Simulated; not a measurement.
# H2S (triplet): correlated methods under varied settings at distance H1–H2 along a hydrogen transfer = 1.343 Å

Aim: run H2S (triplet) at one geometry under a spread of methods and options, and see what each costs and gives.

Program: an electronic-structure code, Gaussian basis. Level of theory: the settings change from run to run. These are calculated values, not measurements.

7 further runs of the same task are left out: 6 that didn't finish, 1 set aside as unsound or not needed.

## Step 1: What is computed

The geometry derives from fragments relaxed apart (PBE0/def2-TZVP) and kept rigid, so it is no stationary point. A hydrogen atom is moved between rigid fragments.

3 atoms, charge 0, spin multiplicity 3.

Atoms are counted from 1 here; the program's logs count them from 0.

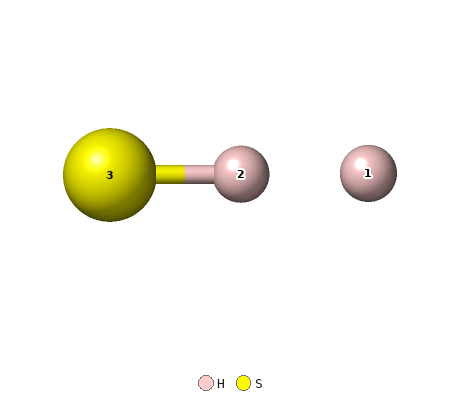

The geometry (hydrogen pink, sulfur yellow); atoms are numbered from 1 in the order of the file.

## Step 2: BCCD(T) on ROHF/aug-cc-pVDZ

in.yaml reads:

```yaml
crystal:
  periodic: [false, false, false]
  atoms:
    - {symbol: H, position_ang: [0.000000, 0.000000, -1.355333]}
    - {symbol: H, position_ang: [0.000000, 0.000000, -0.012333]}
    - {symbol: S, position_ang: [0.000000, 0.000000, 1.367667]}
basis:
  gaussian: {orbitals: aug-cc-pVDZ}
magnetization: {spin_polarized: false, initial_magnetization: 2}
correlation: {method: bccd_t, electrons: all}
```

On the command line:

```
dft run in.yaml --threads 1 --pin off --events-out ev --progress --plain --max-ram 2393MiB
```

The program printed (excerpt; [...] marks lines left out):

```text
Functional definition: HF
  name "HF"
  cite "Fock, Z. Phys. 61, 126 (1930) doi:10.1007/BF01340294"
  parent pbe
[...]
450 factors; integrals over basis functions are off by at most 1.4e-3 eV
[...]
mean field -10845.74652761 eV, -398.5738333787 hartree, gradient 1.4e-6 eV, S^2 2.000000; 5 other end points of the search recorded, 0 dependent functions left out
[...]
determinant -10845.74652761 eV, -398.5738333787 hartree, with singles and doubles -10850.17855551 eV, -398.7367073997 hartree
determinant -10843.05819525 eV, -398.4750389866 hartree, with singles and doubles -10847.73337673 eV, -398.6468487370 hartree
reference -10845.74652761 eV, -398.5738333787 hartree; 10, 8 occupied and 35, 37 virtual orbitals, 450 factors
second order -3.72065462 eV of doubles, -0.10264852 eV of singles
cycle   1  -4.43568958 eV  change   -1.5e-1 eV  update   1.5e-2
[...]
cycle   9  -4.44139046 eV  change   -5.1e-6 eV  update   9.4e-6
perturbative correction -0.11618997 eV, -0.0042699027 hartree
Total energy: -10850.30410804 eV, -398.7413213703 hartree
```

Run time: 2.7 s. Hardware: 1 thread of Arm Neoverse V1, shared host.

From the report: correlation -4.5576 eV; largest double amplitude 0.04.

## Step 3: MRCISD+Q(6,4)/6-31G

Edit in.yaml of step 2 so:

```diff
@@ -7,4 +7,4 @@
 basis:
-  gaussian: {orbitals: aug-cc-pVDZ}
+  gaussian: {orbitals: 6-31G}
 magnetization: {spin_polarized: false, initial_magnetization: 2}
-correlation: {method: bccd_t, electrons: all}
+correlation: {method: fic_mrcisd_q, electrons: valence, active_space: {window: {electrons: 6, orbitals: 4}}}
```

Same command.

The program printed (excerpt; [...] marks lines left out):

```text
Functional definition: HF
  name "HF"
  cite "Fock, Z. Phys. 61, 126 (1930) doi:10.1007/BF01340294"
  parent pbe
[...]
204 factors; integrals over basis functions are off by at most 4.4e-4 eV
[...]
mean field -10844.47433794 eV, -398.5270812707 hartree, gradient 1.8e-6 eV, S^2 2.000000; 5 other end points of the search recorded, 0 dependent functions left out
reference -10844.47433794 eV, -398.5270812707 hartree; 10, 8 occupied and 7, 9 virtual orbitals, 204 factors
state -10844.47433794 eV, -398.5270812707 hartree
contracted CI cycle   1: correlation 0.00000000 eV, 0.0000000000 hartree, residual 8.14e0 eV
contracted CI cycle   2: correlation -1.37424434 eV, -0.0505025481 hartree, residual 1.52e0 eV
contracted CI cycle   3: correlation -1.43471773 eV, -0.0527249040 hartree, residual 4.27e-1 eV
contracted CI cycle   4: correlation -1.43910474 eV, -0.0528861239 hartree, residual 1.11e-1 eV
contracted CI cycle   5: correlation -1.43938143 eV, -0.0528962920 hartree, residual 2.87e-2 eV
contracted CI cycle   6: correlation -1.43939791 eV, -0.0528968974 hartree, residual 8.63e-3 eV
contracted CI cycle   7: correlation -1.43939945 eV, -0.0528969541 hartree, residual 2.43e-3 eV
contracted CI cycle   8: correlation -1.43939957 eV, -0.0528969587 hartree, residual 7.30e-4 eV
state -10844.47433794 eV, -398.5270812707 hartree; corrected -10845.96723156 eV, -398.5819440990 hartree
WARN: 2 active orbitals are nearly empty or full. The corrections depend on them more than the energy does, and are more stable in an active space without them
Total energy: -10845.96723156 eV, -398.5819440990 hartree
```

Run time: 0.42 s. Hardware: 1 thread of Arm Neoverse V1, shared host.

From the report: 4 determinants; active occupations 2.00, 2.00, 1.00, 1.00. The report marks this result as in doubt.

## Step 4: CASSCF(2,7)/def2-SVP

in.yaml reads:

```yaml
crystal:
  periodic: [false, false, false]
  atoms:
    - {symbol: H, position_ang: [0.000000, 0.000000, -1.355333]}
    - {symbol: H, position_ang: [0.000000, 0.000000, -0.012333]}
    - {symbol: S, position_ang: [0.000000, 0.000000, 1.367667]}
basis:
  gaussian: {orbitals: def2-SVP}
magnetization: {spin_polarized: false, initial_magnetization: 2}
correlation: {active_space: {window: {electrons: 2, orbitals: 7}}}
scf: {lower_state_search: full}
```

Same command.

The program printed:

```text
Functional definition: HF
  name "HF"
  cite "Fock, Z. Phys. 61, 126 (1930) doi:10.1007/BF01340294"
  parent pbe
  exchange = exact_x
  correlation = 0
266 factors; integrals over basis functions are off by at most 2.0e-3 eV
mean field evaluation 1: about -10841.4066 eV, gradient 7.7e0 eV
mean field evaluation 2: about -10841.4171 eV, gradient 7.7e0 eV
mean field evaluation 4: about -10842.1192 eV, gradient 1.2e0 eV
mean field evaluation 8: about -10842.1407 eV, gradient 7.3e-4 eV
mean field evaluation 16: about -10842.1407 eV, gradient 3.7e-6 eV
mean field evaluation 32: about -10839.5219 eV, gradient 1.1e0 eV
mean field evaluation 64: about -10842.1406 eV, gradient 1.4e-1 eV
mean field evaluation 96: about -10839.6335 eV, gradient 1.9e1 eV
mean field -10842.14071140 eV, -398.4413220771 hartree, gradient 8.7e-6 eV, S^2 2.000000; 9 other end points of the search recorded, 0 dependent functions left out
reference -10842.14071140 eV, -398.4413220771 hartree; 10, 8 occupied and 18, 20 virtual orbitals, 266 factors
state -10842.16160373 eV, -398.4420898558 hartree
Total energy: -10842.16160373 eV, -398.4420898558 hartree
```

Wall time 1.1 s (1 thread of Arm Neoverse V1, shared host).

From the report: 49 determinants; active occupations 1.00, 1.00, 0.00, 0.00, 0.00, 0.00, 0.00.

## Step 5: CCSDT on ROHF/aug-cc-pVDZ

in.yaml reads:

```yaml
crystal:
  periodic: [false, false, false]
  atoms:
    - {symbol: H, position_ang: [0.000000, 0.000000, -1.355333]}
    - {symbol: H, position_ang: [0.000000, 0.000000, -0.012333]}
    - {symbol: S, position_ang: [0.000000, 0.000000, 1.367667]}
basis:
  gaussian: {orbitals: aug-cc-pVDZ}
magnetization: {spin_polarized: false, initial_magnetization: 2}
correlation: {method: ccsdt, electrons: outside_noble_gas}
accuracy: high
output: {forces: true}
```

The command is unchanged.

The program printed (excerpt; [...] marks lines left out):

```text
Functional definition: HF
  name "HF"
  cite "Fock, Z. Phys. 61, 126 (1930) doi:10.1007/BF01340294"
  parent pbe
[...]
760 factors; integrals over basis functions are off by at most 3.4e-9 eV
[...]
mean field -10845.74653028 eV, -398.5738334769 hartree, gradient 9.5e-9 eV, S^2 2.000000; 5 other end points of the search recorded, 0 dependent functions left out
determinant -10845.74653028 eV, -398.5738334769 hartree, with singles and doubles -10849.98817969 eV, -398.7297112173 hartree
determinant -10843.05819666 eV, -398.4750390383 hartree, with singles and doubles -10847.54303102 eV, -398.6398536611 hartree
5 core orbitals not correlated: weight in the atoms' cores, before any rotation towards them, 1.000 or more for the frozen orbitals, at most 0.000 for the correlated occupied ones
reference -10845.74653028 eV, -398.5738334769 hartree; 5, 3 occupied and 35, 37 virtual orbitals, 760 factors
second order -3.51026221 eV of doubles, -0.10233419 eV of singles
cycle   1  -4.07766952 eV  change   -4.6e-1 eV  update   5.8e-2
[...]
cycle  26  -4.38035947 eV  change  -4.9e-10 eV  update  4.9e-10
[...]
Total energy: -10850.12688976 eV, -398.7348087185 hartree
Atom 0 at     0.000000     0.000000    -1.355333 Å, force     0.000000    -0.000000    -0.126748 eV/Å
Atom 1 at     0.000000     0.000000    -0.012333 Å, force    -0.000000     0.000000    -0.444720 eV/Å
Atom 2 at     0.000000     0.000000     1.367667 Å, force     0.000000     0.000000     0.571468 eV/Å
Dipole moment:     0.000000    -0.000000    -0.153648 e Å
```

Run time: 97 s. Hardware: 1 thread of Arm Neoverse V1, shared host; peak memory 0.82 GiB.

From the report: correlation -4.3804 eV; T1 0.027; largest double amplitude 0.04.

## Step 6: The runs in one table

 † marks a result that the program doubts.

```csv
level,correlated,functions,energy (eV),time
BCCD(T) on ROHF/aug-cc-pVDZ,all,45,-10850.3041,2.7 s
"MRCISD+Q(6,4)/6-31G †",valence,17,-10845.9672,0.42 s
"CASSCF(2,7)/def2-SVP",,28,-10842.1616,1.1 s
CCSDT on ROHF/aug-cc-pVDZ,outside noble gas,45,-10850.1269,97 s
```

## Step 7: Results

| quantity | value |
| --- | --- |
| runs | 4 |
| quickest | MRCISD+Q(6,4)/6-31G †, 0.42 s |
| slowest | CCSDT on ROHF/aug-cc-pVDZ, 97 s |

Total energies in different bases, with other cores or another treatment of relativity can't be set against each other. CCSDT on ROHF/aug-cc-pVDZ took 230 times as long as MRCISD+Q(6,4)/6-31G †; the jobs differ in more than the method.
